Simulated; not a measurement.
# CH6OSi (SMILES CO[SiH3]): energies and forces away from the minimum, part 2 of 2

Gaussian basis. Earlier steps stand in the parts before.

### 5 Structure 1, width 0.02 Å

Input file pbe-tzvpp/in.yaml:

```yaml
crystal:
  periodic: [false, false, false]
  atoms:
    - {symbol: C, position_ang: [-0.431394, 1.027270, -0.798321]}
    - {symbol: O, position_ang: [0.655982, 0.108399, -0.496776]}
    - {symbol: Si, position_ang: [0.506156, -1.005252, 0.723595]}
    - {symbol: H, position_ang: [-1.326772, 0.456003, -1.130476]}
    - {symbol: H, position_ang: [-0.079329, 1.661889, -1.580134]}
    - {symbol: H, position_ang: [-0.681558, 1.619530, 0.044897]}
    - {symbol: H, position_ang: [1.804853, -1.740182, 0.734210]}
    - {symbol: H, position_ang: [-0.615031, -1.889228, 0.421780]}
    - {symbol: H, position_ang: [0.249003, -0.362642, 2.009264]}
basis:
  gaussian: {orbitals: def2-TZVPP}
hamiltonian: {xc: pbe, dispersion: d4}
output: {forces: true}
```

r2scan-tzvpp/in.yaml differs from pbe-tzvpp/in.yaml so:

```diff
-hamiltonian: {xc: pbe, dispersion: d4}
+hamiltonian: {xc: r2scan, dispersion: d4}
```

pbe0-tzvpp/in.yaml:

```diff
-hamiltonian: {xc: pbe, dispersion: d4}
+hamiltonian: {xc: pbe0, dispersion: d4}
```

wb97mv-tzvpp/in.yaml:

```diff
-hamiltonian: {xc: pbe, dispersion: d4}
+hamiltonian: {xc: {name: wB97M-V}}
```

ccsdt-tzvpp/in.yaml:

```diff
-hamiltonian: {xc: pbe, dispersion: d4}
+correlation: {method: ccsd_t}
```

pbe-tzvpp printed, cut to the lines that bear on the results:

```text
Functional definition: PBE
  name "PBE"
  cite "Perdew, Burke & Ernzerhof, Phys. Rev. Lett. 77, 3865 (1996) doi:10.1103/PhysRevLett.77.3865"
  parent pbe
[...]
973 factors; their error is unknown
[...]
mean field -11053.39725856 eV, -406.2048569903 hartree, gradient 2.5e-5 eV, S^2 0.000000; 0 other end points of the search recorded, 0 dependent functions left out
[...]
reference -11053.39729970 eV, -406.2048585023 hartree; 17, 17 occupied and 171, 171 virtual orbitals, 973 factors
Total energy: -11053.52777162 eV, -406.2096532567 hartree
Atom 0 at    -0.431394     1.027270    -0.798321 Å, force     0.361979    -2.036687    -0.300639 eV/Å
Atom 1 at     0.655982     0.108399    -0.496776 Å, force    -0.381688     0.560437    -0.104814 eV/Å
Atom 2 at     0.506156    -1.005252     0.723595 Å, force     0.613450     0.143540    -0.626711 eV/Å
Atom 3 at    -1.326772     0.456003    -1.130476 Å, force     0.223353     0.262700     0.027414 eV/Å
Atom 4 at    -0.079329     1.661889    -1.580134 Å, force     0.213342     0.591167    -0.832575 eV/Å
Atom 5 at    -0.681558     1.619530     0.044897 Å, force    -0.342928     0.754949     1.174021 eV/Å
Atom 6 at     1.804853    -1.740182     0.734210 Å, force    -0.062354    -0.028627     0.063114 eV/Å
Atom 7 at    -0.615031    -1.889228     0.421780 Å, force    -0.531972    -0.539913    -0.052718 eV/Å
Atom 8 at     0.249003    -0.362642     2.009264 Å, force    -0.093182     0.292434     0.652909 eV/Å
Dipole moment:    -0.219508     0.124946     0.024574 e Å
```

Output in r2scan-tzvpp, cut to the lines that bear on the results:

```text
[... 5 set-up lines as earlier in the session ...]
[...]
973 factors; their error is unknown
[...]
mean field -11059.00947888 eV, -406.4111022832 hartree, gradient 1.8e-5 eV, S^2 0.000000; 0 other end points of the search recorded, 0 dependent functions left out
[...]
reference -11059.00949126 eV, -406.4111027381 hartree; 17, 17 occupied and 171, 171 virtual orbitals, 973 factors
Total energy: -11059.04103970 eV, -406.4122621217 hartree
Atom 0 at    -0.431394     1.027270    -0.798321 Å, force     0.311768    -1.975989    -0.332947 eV/Å
Atom 1 at     0.655982     0.108399    -0.496776 Å, force    -0.590868     0.389997     0.202818 eV/Å
Atom 2 at     0.506156    -1.005252     0.723595 Å, force     0.656350     0.330255    -0.857368 eV/Å
Atom 3 at    -1.326772     0.456003    -1.130476 Å, force     0.435496     0.373430     0.102176 eV/Å
Atom 4 at    -0.079329     1.661889    -1.580134 Å, force     0.134864     0.428636    -0.645349 eV/Å
Atom 5 at    -0.681558     1.619530     0.044897 Å, force    -0.265059     0.600869     0.992929 eV/Å
Atom 6 at     1.804853    -1.740182     0.734210 Å, force    -0.239428     0.058093     0.075425 eV/Å
Atom 7 at    -0.615031    -1.889228     0.421780 Å, force    -0.384458    -0.421226    -0.015713 eV/Å
Atom 8 at     0.249003    -0.362642     2.009264 Å, force    -0.058664     0.215935     0.478028 eV/Å
Dipole moment:    -0.228601     0.128956     0.027094 e Å
```

Log of pbe0-tzvpp, cut to the lines that bear on the results:

```text
[... 5 set-up lines as earlier in the session ...]
[...]
976 factors; their error is unknown
[...]
mean field -11054.48781413 eV, -406.2449341684 hartree, gradient 6.1e-5 eV, S^2 0.000000; 0 other end points of the search recorded, 0 dependent functions left out
[...]
reference -11054.48784456 eV, -406.2449352865 hartree; 17, 17 occupied and 171, 171 virtual orbitals, 976 factors
Total energy: -11054.59650222 eV, -406.2489283818 hartree
Atom 0 at    -0.431394     1.027270    -0.798321 Å, force     0.563640    -2.219766    -0.265236 eV/Å
Atom 1 at     0.655982     0.108399    -0.496776 Å, force    -0.877057     0.572014     0.181246 eV/Å
Atom 2 at     0.506156    -1.005252     0.723595 Å, force     0.669914     0.371537    -0.906831 eV/Å
Atom 3 at    -1.326772     0.456003    -1.130476 Å, force     0.455269     0.388779     0.108647 eV/Å
Atom 4 at    -0.079329     1.661889    -1.580134 Å, force     0.133715     0.437237    -0.650061 eV/Å
Atom 5 at    -0.681558     1.619530     0.044897 Å, force    -0.267209     0.605326     0.988783 eV/Å
Atom 6 at     1.804853    -1.740182     0.734210 Å, force    -0.213244     0.045186     0.074362 eV/Å
Atom 7 at    -0.615031    -1.889228     0.421780 Å, force    -0.403503    -0.432622    -0.026975 eV/Å
Atom 8 at     0.249003    -0.362642     2.009264 Å, force    -0.061526     0.232308     0.496066 eV/Å
Dipole moment:    -0.234352     0.123162     0.035419 e Å
```

wb97mv-tzvpp printed, cut to the lines that bear on the results:

```text
[... 5 set-up lines as earlier in the session ...]
  # Of w^i u^j: cxij and so on, Table III.
[...]
  gx(w, u) = 1 - cx + cx01*u + cx10*w
  gss(w, u) = css00 + css04*u^4 + css10*w + css20*w^2 + css43*w^4*u^3
  gos(w, u) = cos00 + cos10*w + (cos20 + cos21*u)*w^2 + (cos60 + cos61*u)*w^6
[...]
      + integral(e_c_pw_mod_opposite_spin*gos(b97_w_opposite, b97_u_opposite)) + vv10(b, c)
976 factors; their error is unknown
244 factors; integrals over basis functions are off by at most 1.2e-5 eV
[...]
Total energy: -11059.38789901 eV, -406.4250089663 hartree
Atom 0 at    -0.431394     1.027270    -0.798321 Å, force     0.370124    -2.016026    -0.332353 eV/Å
Atom 1 at     0.655982     0.108399    -0.496776 Å, force    -0.726440     0.477077     0.190224 eV/Å
Atom 2 at     0.506156    -1.005252     0.723595 Å, force     0.675549     0.205537    -0.746078 eV/Å
Atom 3 at    -1.326772     0.456003    -1.130476 Å, force     0.507524     0.415818     0.129354 eV/Å
Atom 4 at    -0.079329     1.661889    -1.580134 Å, force     0.098030     0.392574    -0.587930 eV/Å
Atom 5 at    -0.681558     1.619530     0.044897 Å, force    -0.245139     0.557001     0.924323 eV/Å
Atom 6 at     1.804853    -1.740182     0.734210 Å, force    -0.364612     0.127602     0.076915 eV/Å
Atom 7 at    -0.615031    -1.889228     0.421780 Å, force    -0.279362    -0.324217     0.003546 eV/Å
Atom 8 at     0.249003    -0.362642     2.009264 Å, force    -0.035674     0.164634     0.342000 eV/Å
Dipole moment:    -0.238639     0.128013     0.033848 e Å
```

Output in ccsdt-tzvpp, cut to the lines that bear on the results:

```text
[... 4 set-up lines as earlier in the session ...]
[...]
1081 factors; integrals over basis functions are off by at most 9.0e-4 eV
[...]
mean field -11027.11204541 eV, -405.2388932237 hartree, gradient 2.2e-6 eV, S^2 0.000000; 0 other end points of the search recorded, 0 dependent functions left out
7 core orbitals not correlated: weight in the atoms' cores, before any rotation towards them, 1.000 or more for the frozen orbitals, at most 0.000 for the correlated occupied ones
reference -11027.11204541 eV, -405.2388932237 hartree; 10, 10 occupied and 171, 171 virtual orbitals, 1081 factors
too little memory for Intel AMX tiles; the run may be slower
second order -14.84157705 eV of doubles, -0.00000000 eV of singles
cycle   1  -15.33884337 eV  change   -5.0e-1 eV  update   8.5e-2
[...]
working
Total energy: -11043.47922512 eV, -405.8403759842 hartree
Atom 0 at    -0.431394     1.027270    -0.798321 Å, force     0.295544    -1.965871    -0.346466 eV/Å
Atom 1 at     0.655982     0.108399    -0.496776 Å, force    -0.585212     0.455964     0.135047 eV/Å
Atom 2 at     0.506156    -1.005252     0.723595 Å, force     0.641246     0.221820    -0.746124 eV/Å
Atom 3 at    -1.326772     0.456003    -1.130476 Å, force     0.466394     0.387793     0.117947 eV/Å
Atom 4 at    -0.079329     1.661889    -1.580134 Å, force     0.121320     0.417932    -0.629764 eV/Å
Atom 5 at    -0.681558     1.619530     0.044897 Å, force    -0.261112     0.582940     0.978513 eV/Å
Atom 6 at     1.804853    -1.740182     0.734210 Å, force    -0.309381     0.091416     0.082371 eV/Å
Atom 7 at    -0.615031    -1.889228     0.421780 Å, force    -0.324170    -0.373029     0.003208 eV/Å
Atom 8 at     0.249003    -0.362642     2.009264 Å, force    -0.044629     0.181035     0.405269 eV/Å
Dipole moment:    -0.238756     0.126979     0.034711 e Å
```

They took 1.2 s (pbe-tzvpp), 1.9 s (r2scan-tzvpp), 1.7 s (pbe0-tzvpp), 4.3 s (wb97mv-tzvpp), 2.2 min (ccsdt-tzvpp) on 2 threads, shared host; peak memory 3.6 GiB.

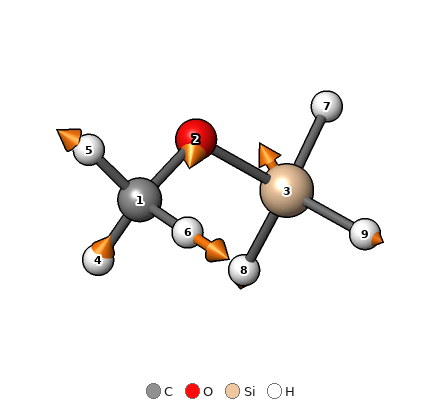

Forces at CCSD(T); the longest arrow is 2.02 eV/Å.

```csv
method,RMS force component (eV/Å),RMS error against CCSD(T) (eV/Å),angle to CCSD(T) forces (°),dipole (D)
PBE-D4,0.609,0.150,14.0,1.22
r2SCAN-D4,0.577,0.045,4.3,1.27
PBE0-D4,0.638,0.110,7.7,1.28
wB97M-V,0.572,0.045,4.5,1.31
CCSD(T),0.563,reference,reference,1.31
```

### 6 Structure 2, width 0.09 Å

Input file ccsdt-tzvpp/in.yaml:

```yaml
crystal:
  periodic: [false, false, false]
  atoms:
    - {symbol: C, position_ang: [-0.395075, 0.967338, -0.716210]}
    - {symbol: O, position_ang: [0.702706, 0.056419, -0.332242]}
    - {symbol: Si, position_ang: [0.467046, -1.134183, 0.674626]}
    - {symbol: H, position_ang: [-1.491351, 0.410966, -1.177771]}
    - {symbol: H, position_ang: [-0.020075, 1.500483, -1.684017]}
    - {symbol: H, position_ang: [-0.781667, 1.794336, -0.046248]}
    - {symbol: H, position_ang: [1.860519, -1.650443, 0.791490]}
    - {symbol: H, position_ang: [-0.680541, -1.805833, 0.412024]}
    - {symbol: H, position_ang: [0.194701, -0.325562, 2.074224]}
basis:
  gaussian: {orbitals: def2-TZVPP}
correlation: {method: ccsd_t}
output: {forces: true}
```

Output, cut to the lines that bear on the results:

```text
[... 4 set-up lines as earlier in the session ...]
[...]
1092 factors; integrals over basis functions are off by at most 1.1e-3 eV
[...]
mean field -11025.34802240 eV, -405.1740665741 hartree, gradient 2.3e-6 eV, S^2 0.000000; 0 other end points of the search recorded, 0 dependent functions left out
7 core orbitals not correlated: weight in the atoms' cores, before any rotation towards them, 1.000 or more for the frozen orbitals, at most 0.000 for the correlated occupied ones
reference -11025.34802240 eV, -405.1740665741 hartree; 10, 10 occupied and 171, 171 virtual orbitals, 1092 factors
too little memory for Intel AMX tiles; the run may be slower
second order -14.97263229 eV of doubles, -0.00000000 eV of singles
cycle   1  -15.46746145 eV  change   -4.9e-1 eV  update   8.9e-2
[...]
working
Total energy: -11041.92108251 eV, -405.7831152993 hartree
Atom 0 at    -0.395075     0.967338    -0.716210 Å, force    -1.623911    -0.246638    -3.593121 eV/Å
Atom 1 at     0.702706     0.056419    -0.332242 Å, force    -1.816801     3.603285    -2.573227 eV/Å
Atom 2 at     0.467046    -1.134183     0.674626 Å, force     2.198928     1.999703     4.639050 eV/Å
Atom 3 at    -1.491351     0.410966    -1.177771 Å, force     3.282602     1.005025     1.668122 eV/Å
Atom 4 at    -0.020075     1.500483    -1.684017 Å, force    -0.539904    -0.874073     1.780419 eV/Å
Atom 5 at    -0.781667     1.794336    -0.046248 Å, force     1.045971    -1.378183     0.116100 eV/Å
Atom 6 at     1.860519    -1.650443     0.791490 Å, force    -0.544388    -0.708736    -0.085438 eV/Å
Atom 7 at    -0.680541    -1.805833     0.412024 Å, force    -2.159013    -2.074824    -0.713274 eV/Å
Atom 8 at     0.194701    -0.325562     2.074224 Å, force     0.156516    -1.325559    -1.238632 eV/Å
Dipole moment:    -0.240023    -0.023396    -0.163748 e Å
```

It took 2.2 min on 2 threads, shared host; peak memory 3.6 GiB.

The other levels were run on the same coordinates; their logs were not kept, and their results stand in the tables.

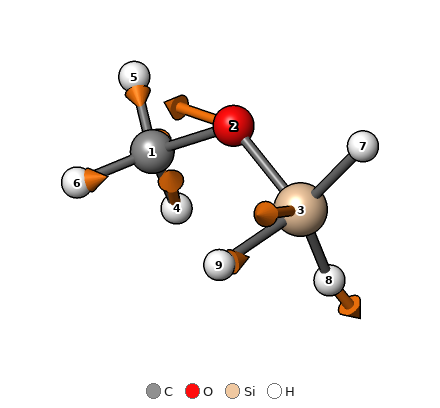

Forces at CCSD(T); the longest arrow is 5.51 eV/Å.

```csv
method,RMS force component (eV/Å),RMS error against CCSD(T) (eV/Å),angle to CCSD(T) forces (°),dipole (D)
PBE-D4,1.895,0.170,4.6,1.29
r2SCAN-D4,1.930,0.062,1.5,1.34
PBE0-D4,1.959,0.112,3.3,1.38
wB97M-V,1.964,0.060,1.7,1.43
CCSD(T),1.965,reference,reference,1.40
```

### 7 Structure 3, width 0.12 Å

Input file ccsdt-tzvpp/in.yaml:

```yaml
crystal:
  periodic: [false, false, false]
  atoms:
    - {symbol: C, position_ang: [-0.382133, 0.969189, -0.926461]}
    - {symbol: O, position_ang: [0.657321, 0.142219, -0.563135]}
    - {symbol: Si, position_ang: [0.531984, -0.950043, 0.723878]}
    - {symbol: H, position_ang: [-1.596844, 0.277313, -1.179209]}
    - {symbol: H, position_ang: [-0.042913, 1.569017, -1.632851]}
    - {symbol: H, position_ang: [-0.422341, 1.661774, 0.302638]}
    - {symbol: H, position_ang: [1.912792, -1.569209, 0.799961]}
    - {symbol: H, position_ang: [-0.557136, -1.783000, 0.505932]}
    - {symbol: H, position_ang: [0.276030, -0.451871, 2.040443]}
basis:
  gaussian: {orbitals: def2-TZVPP}
correlation: {method: ccsd_t}
output: {forces: true}
```

Output, cut to the lines that bear on the results:

```text
[... 4 set-up lines as earlier in the session ...]
[...]
1085 factors; integrals over basis functions are off by at most 1.5e-3 eV
[...]
mean field -11024.18669105 eV, -405.1313884339 hartree, gradient 2.3e-6 eV, S^2 0.000000; 0 other end points of the search recorded, 0 dependent functions left out
7 core orbitals not correlated: weight in the atoms' cores, before any rotation towards them, 1.000 or more for the frozen orbitals, at most 0.000 for the correlated occupied ones
reference -11024.18669105 eV, -405.1313884339 hartree; 10, 10 occupied and 171, 171 virtual orbitals, 1085 factors
too little memory for Intel AMX tiles; the run may be slower
second order -15.04888189 eV of doubles, -0.00000000 eV of singles
cycle   1  -15.53239925 eV  change   -4.8e-1 eV  update   9.4e-2
[...]
working
Total energy: -11040.87674191 eV, -405.7447364902 hartree
Atom 0 at    -0.382133     0.969189    -0.926461 Å, force    -4.181555    -2.388188     7.434774 eV/Å
Atom 1 at     0.657321     0.142219    -0.563135 Å, force     0.766993    -2.135040     0.448017 eV/Å
Atom 2 at     0.531984    -0.950043     0.723878 Å, force     2.409648     0.984031    -1.180786 eV/Å
Atom 3 at    -1.596844     0.277313    -1.179209 Å, force     3.693249     2.348106     0.672350 eV/Å
Atom 4 at    -0.042913     1.569017    -1.632851 Å, force     0.735351     2.841562    -3.533084 eV/Å
Atom 5 at    -0.422341     1.661774     0.302638 Å, force    -1.130041    -1.155870    -3.872348 eV/Å
Atom 6 at     1.912792    -1.569209     0.799961 Å, force    -0.738629     0.035767    -0.208405 eV/Å
Atom 7 at    -0.557136    -1.783000     0.505932 Å, force    -1.412606    -1.485779    -0.583684 eV/Å
Atom 8 at     0.276030    -0.451871     2.040443 Å, force    -0.142411     0.955412     0.823166 eV/Å
Dipole moment:    -0.126681     0.002472     0.011612 e Å
```

It took 2.2 min on 2 threads, shared host; peak memory 3.6 GiB.

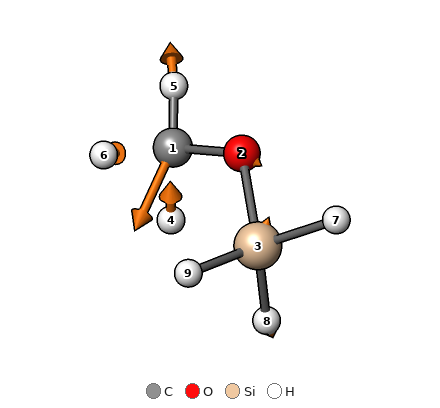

Forces at CCSD(T); the longest arrow is 8.86 eV/Å.

```csv
method,RMS force component (eV/Å),RMS error against CCSD(T) (eV/Å),angle to CCSD(T) forces (°),dipole (D)
PBE-D4,2.375,0.170,4.0,0.46
r2SCAN-D4,2.410,0.083,2.0,0.48
PBE0-D4,2.447,0.148,3.4,0.56
wB97M-V,2.429,0.083,1.9,0.59
CCSD(T),2.412,reference,reference,0.61
```

### 8 Structure 4, width 0.09 Å

Input file ccsdt-tzvpp/in.yaml:

```yaml
crystal:
  periodic: [false, false, false]
  atoms:
    - {symbol: C, position_ang: [-0.429558, 0.933224, -0.881642]}
    - {symbol: O, position_ang: [0.619096, 0.092223, -0.393589]}
    - {symbol: Si, position_ang: [0.452811, -1.056566, 0.777071]}
    - {symbol: H, position_ang: [-1.216303, 0.593871, -1.132649]}
    - {symbol: H, position_ang: [-0.028537, 1.595578, -1.512730]}
    - {symbol: H, position_ang: [-0.695834, 1.667630, 0.088049]}
    - {symbol: H, position_ang: [1.796671, -1.629298, 0.719443]}
    - {symbol: H, position_ang: [-0.736327, -1.853304, 0.494464]}
    - {symbol: H, position_ang: [0.234603, -0.404185, 1.936183]}
basis:
  gaussian: {orbitals: def2-TZVPP}
correlation: {method: ccsd_t}
output: {forces: true}
```

Output, cut to the lines that bear on the results:

```text
[... 4 set-up lines as earlier in the session ...]
[...]
1080 factors; integrals over basis functions are off by at most 8.8e-4 eV
[...]
mean field -11025.29493524 eV, -405.1721156567 hartree, gradient 5.8e-6 eV, S^2 0.000000; 0 other end points of the search recorded, 0 dependent functions left out
7 core orbitals not correlated: weight in the atoms' cores, before any rotation towards them, 1.000 or more for the frozen orbitals, at most 0.000 for the correlated occupied ones
reference -11025.29493524 eV, -405.1721156567 hartree; 10, 10 occupied and 171, 171 virtual orbitals, 1080 factors
too little memory for Intel AMX tiles; the run may be slower
second order -14.82611524 eV of doubles, -0.00000000 eV of singles
cycle   1  -15.34191047 eV  change   -5.2e-1 eV  update   8.4e-2
[...]
working
Total energy: -11041.64693995 eV, -405.7730407461 hartree
Atom 0 at    -0.429558     0.933224    -0.881642 Å, force     9.019297     5.151851     9.545649 eV/Å
Atom 1 at     0.619096     0.092223    -0.393589 Å, force    -0.620805    -0.196175    -1.205862 eV/Å
Atom 2 at     0.452811    -1.056566     0.777071 Å, force     0.637751    -0.113998    -2.888446 eV/Å
Atom 3 at    -1.216303     0.593871    -1.132649 Å, force   -10.162581    -5.478303    -3.587638 eV/Å
Atom 4 at    -0.028537     1.595578    -1.512730 Å, force     1.518212     2.195684    -2.870174 eV/Å
Atom 5 at    -0.695834     1.667630     0.088049 Å, force     0.235755    -1.543817    -2.223941 eV/Å
Atom 6 at     1.796671    -1.629298     0.719443 Å, force     0.013559    -0.663064     0.216548 eV/Å
Atom 7 at    -0.736327    -1.853304     0.494464 Å, force    -0.136094    -0.670600    -0.054670 eV/Å
Atom 8 at     0.234603    -0.404185     1.936183 Å, force    -0.505095     1.318423     3.068533 eV/Å
Dipole moment:    -0.228676    -0.002833     0.003598 e Å
```

Wall time 2.2 min (2 threads, shared host); peak memory 3.6 GiB.

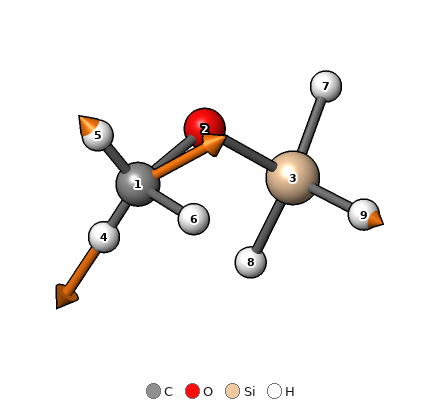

Forces at CCSD(T); the longest arrow is 14.11 eV/Å.

```csv
method,RMS force component (eV/Å),RMS error against CCSD(T) (eV/Å),angle to CCSD(T) forces (°),dipole (D)
PBE-D4,3.800,0.158,2.4,1.00
r2SCAN-D4,3.780,0.056,0.8,1.04
PBE0-D4,3.843,0.114,1.6,1.07
wB97M-V,3.771,0.059,0.7,1.09
CCSD(T),3.805,reference,reference,1.10
```

### 9 All structures together

Energy above the minimum (kcal/mol):

```csv
structure,width (Å),PBE-D4,r2SCAN-D4,PBE0-D4,wB97M-V,Hartree-Fock,MP2,CCSD,CCSD(T)
1,0.02,1.8,1.8,2.2,1.6,2.4,1.4,1.7,1.6
2,0.09,34.3,36.6,37.4,37.6,43.0,39.1,38.4,37.5
3,0.12,57.8,61.0,62.1,62.3,69.8,64.1,62.9,61.6
4,0.09,44.9,43.8,44.4,42.9,44.3,43.7,43.8,43.8
```

What each level costs and misses (shared host):

```csv
method,mean energy error from CCSD(T) (kcal/mol),mean time a point
PBE-D4,2.1,1.4 s
r2SCAN-D4,0.4,2.1 s
PBE0-D4,0.5,1.8 s
wB97M-V,0.4,4.5 s
Hartree-Fock,3.8,part of the CCSD(T) run
MP2,1.1,part of the CCSD(T) run
CCSD,0.6,part of the CCSD(T) run
CCSD(T),0,2.2 min
```

For cost: r2SCAN-D4 comes within 0.4 kcal/mol at 2.1 s a point, where CCSD(T) needs 2.2 min.

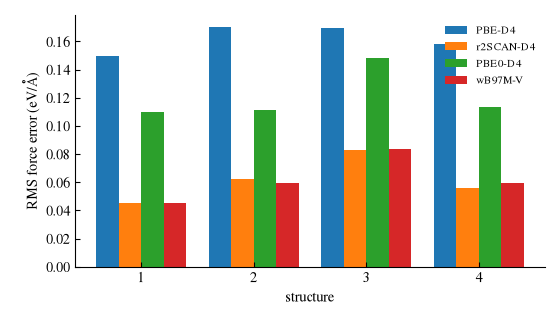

Force errors against CCSD(T).

### 10 Summary of results

The summary covers parts 1 to 2.

```
                         quantity                                                                                              value
energy above the minimum, CCSD(T)                                                                     1.6, 37.5, 61.6, 43.8 kcal/mol
                mean energy error  PBE-D4 2.1, r2SCAN-D4 0.4, PBE0-D4 0.5, wB97M-V 0.4, Hartree-Fock 3.8, MP2 1.1, CCSD 0.6 kcal/mol
             mean RMS force error                                   PBE-D4 0.162, r2SCAN-D4 0.062, PBE0-D4 0.121, wB97M-V 0.062 eV/Å
            largest T1 diagnostic                                                                                              0.013
```

**Reading.** r2SCAN-D4 gives the best energies and Hartree-Fock the worst. For forces r2SCAN-D4 is best, off by 3 % of the typical force, and PBE-D4 worst (7 %); with few structures and a triple-zeta reference, gaps of a few points rank nothing.
